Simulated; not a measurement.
**KMgF3 (Pm-3m): the gap up the ladder of methods**

What gap does each level of theory give for KMgF3 (Pm-3m), and in what time?

Method: density functionals, hybrids and G0W0, plane waves, PAW.

## (1) Set-up

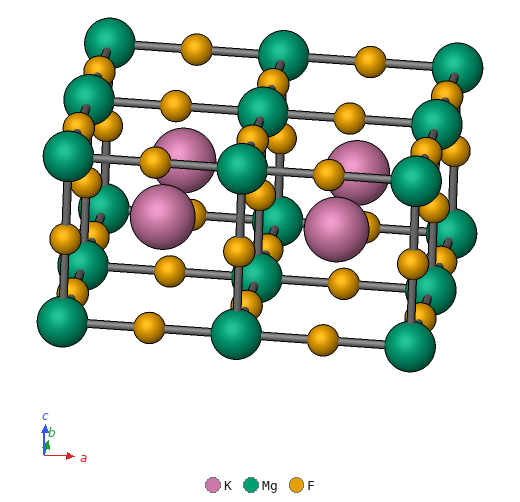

Start, viewed slightly off an axis; potassium pink, magnesium teal, fluorine orange. 2×2×1 cells are drawn. Some periodic images of atoms are drawn too.

As a file:

```cif
data_structure
_symmetry_space_group_name_H-M 'Pm-3m'
_symmetry_Int_Tables_number 221
_cell_length_a 3.9859
_cell_length_b 3.9859
_cell_length_c 3.9859
_cell_angle_alpha 90.000
_cell_angle_beta 90.000
_cell_angle_gamma 90.000
_cell_volume 63.33
loop_
_atom_site_label
_atom_site_type_symbol
_atom_site_symmetry_multiplicity
_atom_site_Wyckoff_symbol
_atom_site_fract_x
_atom_site_fract_y
_atom_site_fract_z
_atom_site_occupancy
K1 K 1 b 0.50000 0.50000 0.50000 1
Mg1 Mg 1 a 0.00000 0.00000 0.00000 1
F1 F 3 d 0.50000 0.00000 0.00000 1
```

The cell and positions come from the Crystallography Open Database and are kept as given unless a step says otherwise.

The logs state that the PAW files were generated under PBE.

## (2) LDA on the 6×6×6 mesh

This step: DFT, LDA, plane waves, PAW; PAW set soft_1.

The input, input.yaml:

```yaml
crystal:
  lattice:
    - [3.9859, 0.0, 0.0]
    - [0.0, 3.9859, 0.0]
    - [0.0, 0.0, 3.9859]
  atoms:
    - { symbol: K, position: [0.5, 0.5, 0.5] }
    - { symbol: Mg, position: [0.0, 0.0, 0.0] }
    - { symbol: F, position: [0.5, 0.0, 0.0] }
    - { symbol: F, position: [0.0, 0.5, 0.0] }
    - { symbol: F, position: [0.0, 0.0, 0.5] }
kpoints:
  mp_grid: { grid: [6, 6, 6] }
  band_path:
    path: [[0.0, 0.0, 0.0], [0.0, 0.5, 0.0], [0.5, 0.5, 0.0], [0.5, 0.5, 0.5]]
    npoints: 1
hamiltonian:
  xc: lda
  pseudopotentials: { kind: paw, paw: { folder: soft_1 }, xc_functional: pbe }
scf:
  occupations: { method: fixed }
  n_extra_bands: 5
output:
  eigenvalues: true
  forces: true
  stress: true
```

On the command line:

```console
> dft run input.yaml --threads 2 --pin off --max-ram 92160MiB --backend cuda --events-out ev --progress --plain --runs-dir out --devices 1 --max-vram 13GiB
```

Numbers of over 12 decimals in the logs are rounded to 6 here.

Output:

```text
scf.n_extra_bands = 5 over 20 filled bands (N_el = 40.0): the run solves 25 bands
GPUs: using 1 of 1 available (devices: 1).
Engine: dft, x86_64-unknown-linux-gnu
Pseudopotentials: kind: paw
Pseudopotential: K, paw, valence charge 9, recommended cutoff 420 eV (normal), soft_1/K.paw
Pseudopotential: Mg, paw, valence charge 10, recommended cutoff 420 eV (normal), soft_1/Mg.paw
Pseudopotential: F, paw, valence charge 7, recommended cutoff 420 eV (normal), soft_1/F.paw
Functional definition: SPW92
  exchange = slater_x
  correlation = pw_c
device memory: the entry about to start is reckoned to put 0.9 GiB on a device that reports 56.1 GiB free (of which the cap on the GPU budget leaves the run 13.0 GiB)
GPU FFT provider: cuFFT
GPU libraries: cuBLAS 13.8.2, cuFFT 12.4.0, cuSOLVER 12.3.4
Crystal: 5 atoms, lattice volume = 63.326 Å³
Basis set: ecut = 420 eV, 1237 PW (Γ)
Bands: 25, of which v1, the nominal top of the filled ones, is band 20 counted from 1 (19 counted from 0)
Symmetry: 48 space group operations
Space group: Pm-3m (ITA 221), of the structure as read, at distance tolerance 4.0e-5 Å
k-points: 20 of 216
Non-local potential: K, projectors of the file, l = 0: 3, l = 1: 2, l = 2: 2
Non-local potential: Mg, projectors of the file, l = 0: 3, l = 1: 2, l = 2: 1
Non-local potential: F, projectors of the file, l = 0: 2, l = 1: 2, l = 2: 1
PAW form: soft (Blöchl's): semilocal exchange-correlation on the pseudo side does not see the compensation charge
PAW frozen core: K, regenerated for the run's functional, and the local potential with it (the file was generated under x = pbe(κ = 0.804, μ = 0.219515), c = pbe(β = 0.066725))
PAW frozen core: Mg, regenerated for the run's functional, and the local potential with it (the file was generated under x = pbe(κ = 0.804, μ = 0.219515), c = pbe(β = 0.066725))
PAW frozen core: F, regenerated for the run's functional, and the local potential with it (the file was generated under x = pbe(κ = 0.804, μ = 0.219515), c = pbe(β = 0.066725))
PAW one-centre angular grid: K, 110 points (default); XC on 64 Gauss nodes
PAW one-centre angular grid: Mg, 110 points (default); XC on 64 Gauss nodes
PAW one-centre angular grid: F, 110 points (default); XC on 64 Gauss nodes
Initial density: superposition of atomic densities (chi_scale 0.1, normalization cell, long waves kept (reshape's long-wave potential 0.00 eV rms))
Initial wavefunctions: pseudopotential atomic-orbital guess
GPU buffer pool allocated for 19683 grid points (all kernels)
GPU transforms: local potential and band sums: pruned to the plane-wave sphere, on 27×27×27
Functional: x = slater, c = lda
SCF iter   1: F=—  HF=-5791.535353 eV  |F-HF|=—  |Δ(HF+E_count)|=         —  Δρ=1.54e-1  dr2=1.19e1  ethr=3.10e-3  ⟨swp⟩=4.0  Hψ=2200  notcnv=0  defer=26
preconditioner: auto → Resta (q_TF=auto, 2.527 Å⁻¹)  ε∞=3.7  [insulator: Δε(μ)=4.504 eV  Ē_g=15.558 eV  n_scr=18 (ndim 8)  ℏωp=25.6 eV  f_vac=0.000  ε∞_Penn≈3.7]
SCF iter   2: F=—  HF=-5787.987234 eV  |F-HF|=—  |Δ(HF+E_count)|=    3.55e0  Δρ=5.15e-2  dr2=1.23e0  ethr=3.10e-3  ⟨swp⟩=3.3  Hψ=1192  notcnv=0  defer=47
SCF iter   3: F=—  HF=-5787.703988 eV  |F-HF|=—  |Δ(HF+E_count)|=   2.83e-1  Δρ=2.14e-2  dr2=3.47e-1  ethr=3.07e-3  ⟨swp⟩=3.0  Hψ=1052  notcnv=0  defer=32
SCF iter   4: F=—  HF=-5787.604279 eV  |F-HF|=—  |Δ(HF+E_count)|=   9.97e-2  Δρ=7.75e-3  dr2=4.74e-2  ethr=8.68e-4  ⟨swp⟩=3.0  Hψ=822  notcnv=0  defer=53
SCF iter   5: F=—  HF=-5787.586785 eV  |F-HF|=—  |Δ(HF+E_count)|=   1.75e-2  Δρ=1.14e-3  dr2=1.31e-3  ethr=1.19e-4  ⟨swp⟩=3.0  Hψ=950  notcnv=0  defer=54
SCF iter   6: F=—  HF=-5787.586319 eV  |F-HF|=—  |Δ(HF+E_count)|=   4.66e-4  Δρ=2.16e-4  dr2=2.84e-5  ethr=3.28e-6  ⟨swp⟩=2.0  Hψ=1111  notcnv=0  defer=54
SCF iter   7: F=—  HF=-5787.586517 eV  |F-HF|=—  |Δ(HF+E_count)|=   1.98e-4  Δρ=4.45e-5  dr2=1.35e-6  ethr=7.09e-8  ⟨swp⟩=2.0  Hψ=739  notcnv=0  defer=53
SCF iter   8: F=-5787.586516 eV  HF=-5787.586516 eV  |F-HF|=5.47e-8  |Δ(HF+E_count)|=   3.52e-7  Δρ=9.94e-6  dr2=7.98e-8  ethr=2.50e-10  ⟨swp⟩=11.5  Hψ=3026  notcnv=0
SCF 1 converged in 8 iterations: F = -5787.586516 eV  dr2 = 7.98e-8
[...]
device memory: the entry about to start is reckoned to put 0.6 GiB on a device that reports 61.6 GiB free (of which the cap on the GPU budget leaves the run 13.0 GiB)
NSCF: frozen V_eff on 4 k-points
SCF converged after 8 iterations
Free energy (F): -5787.586516 eV
Harris-Foulkes:  -5787.586516 eV  (|F-HF|=5.47e-8)
Internal energy: -5787.586516 eV  (E = F + TS)
E sigma→0 (E₀):  -5787.586516 eV
Fermi energy:    2.395956 eV
--- Per-component energies (eV) ---
  E_band       = -511.224581
  E_kinetic    = 918.763252
  E_local      = -3837.083370  (includes V_loc(G=0)·N_el)
  E_nonlocal   = 478.627778
  E_hartree    = 1359.620632
  E_xc         = -388.111666
  E_vxc        = -494.326502  (∫ρ·V_xc dr)
  E_paw        = -1598.515212  (= ΣΔE_a)
  E_vpaw       = -296.465112  (= ΣTr[D̂ρ^β])
  E_aug_tail   = 0.001889  (compensation charges beyond the density's cutoff)
  E_ewald      = -2721.637555
  E_core_change = 0.747735  (= ΣΔE_core)
  E_smearing   = -0.000000  (= −TS)
  E_closure    = 0.000000  (closes the sum)
  Σ components = -5787.586516   (vs F -5787.586516, Δ=0.00e0)
--- Forces (eV/Å), atoms counted from 1 ---
  atom   1  K      0.00000000    -0.00000000     0.00000000
  atom   2  Mg    -0.00000000    -0.00000000     0.00000000
  atom   3  F      0.00000000    -0.00000000     0.00000000
  atom   4  F      0.00000000    -0.00000000     0.00000000
  atom   5  F      0.00000000     0.00000000     0.00000000
  max |Σ_I F_I| component: 3.83e-25 eV/Å
--- Stress (GPa, compression-positive) ---
       -4.391978       0.000000       0.000000
        0.000000      -4.391978       0.000000
        0.000000       0.000000      -4.391978
  P = ⅓ Tr σ = -4.3920 GPa (-43.920 kbar)
--- Band table (eV; the first three rows and the last of 20) ---
  k-point 0: bands = [... 16 lower, 1.7554, 2.0705, 2.0705, 2.0705, 9.3765, 12.2030, 12.2030, 14.4219, ... 1 higher]
  k-point 1: bands = [... 16 lower, 1.6965, 1.8004, 2.0156, 2.0156, 9.8648, 12.4548, 12.4940, 14.5560, ... 1 higher]
  k-point 2: bands = [... 16 lower, 1.5758, 1.5758, 1.9073, 1.9073, 11.0478, 12.9428, 12.9877, 14.8666, ... 1 higher]
  k-point 19: bands = [... 16 lower, 1.2645, 2.3960, 2.3960, 2.3960, 12.5960, 12.5960, 12.5960, 15.9816, ... 1 higher]
```

The job ended after 4.8 s (1 × NVIDIA H100 80GB HBM3 (shared by 6 runs) with 2 threads of AMD EPYC 7R13 (Zen 3), shared host; peak memory 0.91 GiB; 5.1 s of CPU time).

In the SCF lines HF is the Harris–Foulkes energy and dr2 the Hartree energy of the density residual, in eV; the loop may stop once dr2 is under the threshold and the program's other checks hold. Hψ counts applications of the Hamiltonian.

Numbers from this step:

```yaml
pressure: -4.392 GPa
gap: 6.981 eV
valence_top_at: R
conduction_bottom_at: Γ
least_direct_gap: 7.306 eV
```

Over mesh and listed points the gap is 6.981 eV, from k = (0.500, 0.500, 0.500) to k = Γ. The least direct gap found is 7.306 eV, at k = Γ. The pressure in this cell is -4 GPa; the cell is kept.

## (3) PBEsol on the 6×6×6 mesh

This step: DFT, PBEsol, plane waves, PAW; PAW set soft_1.

Changes to input.yaml since step 2:

```diff
@@ -17,3 +17,3 @@
 hamiltonian:
-  xc: lda
+  xc: pbesol
   pseudopotentials: { kind: paw, paw: { folder: soft_1 }, xc_functional: pbe }
```

Output:

```text
[...]
GPUs: using 1 of 1 available (devices: 1).
[...]
GPU FFT provider: cuFFT
GPU libraries: cuBLAS 13.8.2, cuFFT 12.4.0, cuSOLVER 12.3.4
Crystal: 5 atoms, lattice volume = 63.326 Å³
Basis set: ecut = 420 eV, 1237 PW (Γ), exchange–correlation on 54×54×54 points (8 copies of the dense FFT grid, shifted against one another)
Bands: 25, of which v1, the nominal top of the filled ones, is band 20 counted from 1 (19 counted from 0)
Symmetry: 48 space group operations
[...]
k-points: 20 of 216
[...]
GPU buffer pool allocated for 19683 grid points (all kernels)
[...]
SCF iter   1: F=—  HF=-5841.184609 eV  |F-HF|=—  |Δ(HF+E_count)|=         —  Δρ=1.50e-1  dr2=1.12e1  ethr=3.10e-3  ⟨swp⟩=4.0  Hψ=2200  notcnv=0  defer=27
[...]
SCF iter   8: F=-5837.500073 eV  HF=-5837.500073 eV  |F-HF|=1.43e-8  |Δ(HF+E_count)|=   8.71e-7  Δρ=5.56e-6  dr2=1.92e-8  ethr=2.50e-10  ⟨swp⟩=10.3  Hψ=2848  notcnv=0
SCF 1 converged in 8 iterations: F = -5837.500073 eV  dr2 = 1.92e-8
[...]
NSCF: frozen V_eff on 4 k-points
SCF converged after 8 iterations
Free energy (F): -5837.500073 eV
[...]
Internal energy: -5837.500073 eV  (E = F + TS)
E sigma→0 (E₀):  -5837.500073 eV
Fermi energy:    2.715821 eV
[...]
--- Stress (GPa, compression-positive) ---
        0.346757      -0.000000       0.000000
       -0.000000       0.346757       0.000000
        0.000000       0.000000       0.346757
  P = ⅓ Tr σ = 0.3468 GPa (3.468 kbar)
--- Band table (eV; the first three rows and the last of 20) ---
  k-point 0: bands = [... 16 lower, 2.0819, 2.3928, 2.3928, 2.3928, 9.8616, 12.6721, 12.6721, 14.8353, ... 1 higher]
  k-point 1: bands = [... 16 lower, 2.0243, 2.1284, 2.3387, 2.3387, 10.3482, 12.9198, 12.9604, 14.9646, ... 1 higher]
  k-point 2: bands = [... 16 lower, 1.9045, 1.9045, 2.2331, 2.2331, 11.5321, 13.4143, 13.4442, 15.2660, ... 1 higher]
  k-point 19: bands = [... 16 lower, 1.5989, 2.7158, 2.7158, 2.7158, 13.0379, 13.0379, 13.0379, 16.5353, ... 1 higher]
```

Run time: 3.2 s. Hardware: 1 × NVIDIA H100 80GB HBM3 (shared by 6 runs) with 2 threads; peak memory 0.91 GiB; 3 s of CPU time.

This step gave:

| Property | Result |
| --- | --- |
| pressure | 0.3468 GPa |
| gap | 7.146 eV |
| valence top at | R |
| conduction bottom at | Γ |
| least direct gap | 7.469 eV |

Over mesh and listed points the gap is 7.146 eV, from k = (0.500, 0.500, 0.500) to k = Γ. The least direct gap found is 7.469 eV, at k = Γ. PBEsol against LDA: 7.146 − 6.981 = +0.165 eV, with the same mesh, files and cutoff, and both edges at the same k points.

## (4) PBE on the 6×6×6 mesh

Levels along a band path and on the mesh show where this functional puts the band edges.

This step: DFT, PBE, plane waves, PAW; PAW set soft_1.

The input, input.yaml:

```yaml
crystal:
  lattice:
    - [3.9859, 0.0, 0.0]
    - [0.0, 3.9859, 0.0]
    - [0.0, 0.0, 3.9859]
  atoms:
    - { symbol: K, position: [0.5, 0.5, 0.5] }
    - { symbol: Mg, position: [0.0, 0.0, 0.0] }
    - { symbol: F, position: [0.5, 0.0, 0.0] }
    - { symbol: F, position: [0.0, 0.5, 0.0] }
    - { symbol: F, position: [0.0, 0.0, 0.5] }
kpoints:
  mp_grid: { grid: [6, 6, 6] }
  band_path:
    path:
      - [[0.0, 0.0, 0.0], [0.0, 0.5, 0.0], [0.5, 0.5, 0.0], [0.0, 0.0, 0.0], [0.5, 0.5, 0.5], [0.0, 0.5, 0.0]]
      - [[0.5, 0.5, 0.5], [0.5, 0.5, 0.0]]
    npoints: 10
hamiltonian:
  xc: pbe
  pseudopotentials: { kind: paw, paw: { folder: soft_1 } }
scf:
  occupations: { method: fermi_dirac, width: 0.02 }
  n_extra_bands: 5
output:
  eigenvalues: true
  forces: true
  stress: true
  write_density: true
  write_potential: true
  elf: true
  volumetric_format: npy
```

Output:

```text
[...]
GPUs: using 1 of 1 available (devices: 1).
[...]
GPU FFT provider: cuFFT
GPU libraries: cuBLAS 13.8.2, cuFFT 12.4.0, cuSOLVER 12.3.4
Crystal: 5 atoms, lattice volume = 63.326 Å³
Basis set: ecut = 420 eV, 1237 PW (Γ), exchange–correlation on 54×54×54 points (8 copies of the dense FFT grid, shifted against one another)
[...]
k-point 0: bands = [... 16 lower, 2.1977, 2.5015, 2.5015, 2.5015, 10.1562, 12.9136, 12.9136, 15.0380, ... 1 higher]
  k-point 1: bands = [... 16 lower, 2.1418, 2.2449, 2.4485, 2.4485, 10.6374, 13.1556, 13.1999, 15.1603, ... 1 higher]
  k-point 2: bands = [... 16 lower, 2.0247, 2.0247, 2.3453, 2.3453, 11.8130, 13.6622, 13.6673, 15.4424, ... 1 higher]
  k-point 19: bands = [... 16 lower, 1.7158, 2.8221, 2.8221, 2.8221, 13.2845, 13.2845, 13.2845, 16.7873, ... 1 higher]
[key lines of the parts left out:]
SCF converged after 8 iterations
Free energy (F): -5894.704537 eV
Fermi energy:    6.513684 eV
P = ⅓ Tr σ = 3.8300 GPa (38.300 kbar)
```

Run time: 9.2 s. Hardware: 1 × NVIDIA H100 80GB HBM3 (shared by 6 runs) with 2 threads; peak memory 0.94 GiB; 3.3 s of CPU time.

Numbers from this step:

```
pressure             : 3.830 GPa
gap                  : 7.334 eV
valence top at       : R
conduction bottom at : Γ
least direct gap     : 7.655 eV
```

Over mesh and path the gap is 7.334 eV, from k = (0.500, 0.500, 0.500) to k = Γ. The least direct gap found is 7.655 eV, at k = Γ. PBE against PBEsol: 7.334 − 7.146 = +0.188 eV, with the same mesh, files and cutoff, and both edges at the same k points.

## (5) r2SCAN on the 6×6×6 mesh

r2SCAN is a meta-GGA: it depends on the kinetic-energy density as well as on the density and its gradient.

This step: DFT, r2SCAN, plane waves, PAW; PAW set soft_1.

input.yaml, the sections that differ from step 4:

```yaml
kpoints:
  mp_grid: { grid: [6, 6, 6] }
  band_path:
    path: [[0.0, 0.0, 0.0], [0.0, 0.5, 0.0], [0.5, 0.5, 0.0], [0.5, 0.5, 0.5]]
    npoints: 1
hamiltonian:
  xc: r2scan
  pseudopotentials: { kind: paw, paw: { folder: soft_1 } }
scf:
  occupations: { method: fixed }
  n_extra_bands: 5
# crystal, output: as in step 4
```

Output:

```text
[...]
GPUs: using 1 of 1 available (devices: 1).
[...]
GPU FFT provider: cuFFT
GPU libraries: cuBLAS 13.8.2, cuFFT 12.4.0, cuSOLVER 12.3.4
Crystal: 5 atoms, lattice volume = 63.326 Å³
Basis set: ecut = 500 eV, 1575 PW (Γ), exchange–correlation on 120×120×120 points (64 copies of the dense FFT grid, shifted against one another)
[...]
k-point 0: bands = [... 16 lower, 1.5648, 1.8849, 1.8849, 1.8849, 10.4754, 13.0606, 13.0606, 15.3656, ... 1 higher]
  k-point 1: bands = [... 16 lower, 1.5108, 1.6366, 1.8311, 1.8311, 10.9575, 13.3070, 13.3639, 15.4895, ... 1 higher]
  k-point 2: bands = [... 16 lower, 1.3977, 1.3977, 1.7255, 1.7255, 12.1408, 13.8293, 13.9086, 15.7744, ... 1 higher]
  k-point 19: bands = [... 16 lower, 1.0972, 2.1997, 2.1997, 2.1997, 13.6025, 13.6025, 13.6025, 17.1170, ... 1 higher]
[key lines of the parts left out:]
SCF converged after 8 iterations
Free energy (F): -5907.329598 eV
Fermi energy:    2.199685 eV
P = ⅓ Tr σ = -0.1294 GPa (-1.294 kbar)
```

Wall time 3.8 s (1 × NVIDIA H100 80GB HBM3 (shared by 6 runs) with 2 threads); peak memory 0.97 GiB.

This step gave:

- pressure: -0.1294 GPa
- gap: 8.276 eV
- valence top at: R
- conduction bottom at: Γ
- least direct gap: 8.591 eV

Over mesh and listed points the gap is 8.276 eV, from k = (0.500, 0.500, 0.500) to k = Γ. The least direct gap found is 8.591 eV, at k = Γ. r2SCAN against PBE: 8.276 − 7.334 = +0.942 eV. The runs also differ in plane-wave cutoff (420 eV and 500 eV), so how much of this comes from the functional alone is not known.

## (6) HSE06 on the 4×4×4 mesh

HSE06 mixes in a quarter of exact exchange at short range.

This step: DFT, HSE06, plane waves, PAW; PAW set soft_1.

input.yaml, the sections that differ from step 5:

```yaml
kpoints:
  mp_grid: { grid: [4, 4, 4] }
  band_path:
    path: [[0.0, 0.0, 0.0], [0.0, 0.5, 0.0], [0.5, 0.5, 0.0], [0.5, 0.5, 0.5]]
    npoints: 1
hamiltonian:
  xc: hse06
  pseudopotentials: { kind: paw, paw: { folder: soft_1 } }
output:
  eigenvalues: true
# crystal, scf: as in step 5
```

Output:

```text
[...]
GPUs: using 1 of 1 available (devices: 1).
[...]
davidson cushion auto → on  (no smearing: the cushion is to keep the highest requested band from converging to the state above it; pin scf.eigensolver.cushion to override)
[...]
GPU FFT provider: cuFFT
GPU libraries: cuBLAS 13.8.2, cuFFT 12.4.0, cuSOLVER 12.3.4
Crystal: 5 atoms, lattice volume = 63.326 Å³
Basis set: ecut = 420 eV, 1237 PW (Γ)
[...]
Fermi energy:    1.111555 eV
[...]
--- Band table (eV; the first three rows and the last of 10) ---
  k-point 0: bands = [... 16 lower, 0.4477, 0.8082, 0.8082, 0.8082, 10.6869, 13.5300, 13.5300, 15.8558, ... 1 higher]
  k-point 1: bands = [... 16 lower, 0.3356, 0.3356, 0.6941, 0.6941, 11.7221, 14.0575, 14.1224, 16.1493, ... 1 higher]
  k-point 2: bands = [... 16 lower, 0.2160, 0.2160, 0.5811, 0.5811, 13.5472, 13.9745, 14.6383, 16.5171, ... 1 higher]
  k-point 9: bands = [... 16 lower, 0.0206, 1.1116, 1.1116, 1.1116, 13.9864, 13.9864, 13.9864, 17.4455, ... 1 higher]
[key lines of the parts left out:]
Free energy (F): -5895.551877 eV
```

The job ended after 11 s (1 × NVIDIA H100 80GB HBM3 (shared by 6 runs) with 2 threads; peak memory 1.1 GiB).

This step gave:

- gap: 9.575 eV
- valence top at: R
- conduction bottom at: Γ
- least direct gap: 9.879 eV
- exact-exchange fraction: 0.25

Over mesh and listed points the gap is 9.575 eV, from k = (0.500, 0.500, 0.500) to k = Γ. The least direct gap found is 9.879 eV, at k = Γ. HSE06 against PBE: 9.575 − 7.334 = +2.241 eV. The runs also differ in mesh (6×6×6 and 4×4×4), so how much of this comes from the functional alone is not known.

## (7) PBE0 on the 4×4×4 mesh

PBE0 mixes in a quarter of exact exchange at all distances.

This step: DFT, PBE0, plane waves, PAW; PAW set soft_1.

Changes to input.yaml since step 6:

```diff
@@ -17,3 +17,3 @@
 hamiltonian:
-  xc: hse06
+  xc: pbe0
   pseudopotentials: { kind: paw, paw: { folder: soft_1 } }
```

Output:

```text
[...]
GPUs: using 1 of 1 available (devices: 1).
[...]
GPU FFT provider: cuFFT
GPU libraries: cuBLAS 13.8.2, cuFFT 12.4.0, cuSOLVER 12.3.4
Crystal: 5 atoms, lattice volume = 63.326 Å³
Basis set: ecut = 420 eV, 1237 PW (Γ)
Bands: 25, of which v1, the nominal top of the filled ones, is band 20 counted from 1 (19 counted from 0)
Symmetry: 48 space group operations
[...]
k-points: 10 of 64
[...]
Fermi energy:    0.694687 eV
[...]
--- Band table (eV; the first three rows and the last of 10) ---
  k-point 0: bands = [... 16 lower, 0.0280, 0.3929, 0.3929, 0.3929, 11.0342, 13.8974, 13.8974, 16.2315, ... 1 higher]
  k-point 1: bands = [... 16 lower, -0.0854, -0.0854, 0.2773, 0.2773, 12.0763, 14.4290, 14.4911, 16.5281, ... 1 higher]
  k-point 2: bands = [... 16 lower, -0.2061, -0.2061, 0.1626, 0.1626, 13.9120, 14.3374, 15.0144, 16.9013, ... 1 higher]
  k-point 9: bands = [... 16 lower, -0.3971, 0.6947, 0.6947, 0.6947, 14.3518, 14.3518, 14.3518, 17.8057, ... 1 higher]
[key lines of the parts left out:]
Free energy (F): -5896.279500 eV
```

Elapsed: 8.3 s, on 1 × NVIDIA H100 80GB HBM3 (shared by 6 runs) with 2 threads; peak memory 1.1 GiB; 9.4 s of CPU time.

Numbers from this step:

* gap: 10.34 eV
* valence top at: R
* conduction bottom at: Γ
* least direct gap: 10.64 eV
* exact-exchange fraction: 0.25

Over mesh and listed points the gap is 10.340 eV, from k = (0.500, 0.500, 0.500) to k = Γ. The least direct gap found is 10.641 eV, at k = Γ. PBE0 against HSE06: 10.340 − 9.575 = +0.765 eV, with the same mesh, files and cutoff, and both edges at the same k points.

[end of part 1 of 2]

[Paths, hosts, dates, memory and timing lines, banners, echoed tables and standing remarks are left out of the program output.]

[Logs are printed without paths, hosts, clocks, repeated set-up lines and the standing remarks that a program may print on its own settings, such as how far it seeks lower states.]

[Runs of the session that timed out or met a known fault of the program may be left out.]

[Cells called generated may have been cut or substituted from an entry of the Crystallography Open Database or the Materials Project.]

[Hosts, paths, dates, database ids (printed as entryN), source tags and the programs' standing remarks are cut or masked in the printed files.]

[Where an RPA ε∞ is given, it is that of the G0W0 mesh and is not shown converged in it. Names of k-points follow the symmetry that the program found, which can be lower than the space group named. Band edges on a path are those of the sampled points; other points can move an edge, and change direct to indirect where valleys lie close.]

[Hybrid gaps are those of their k-mesh and are not shown converged in it.]
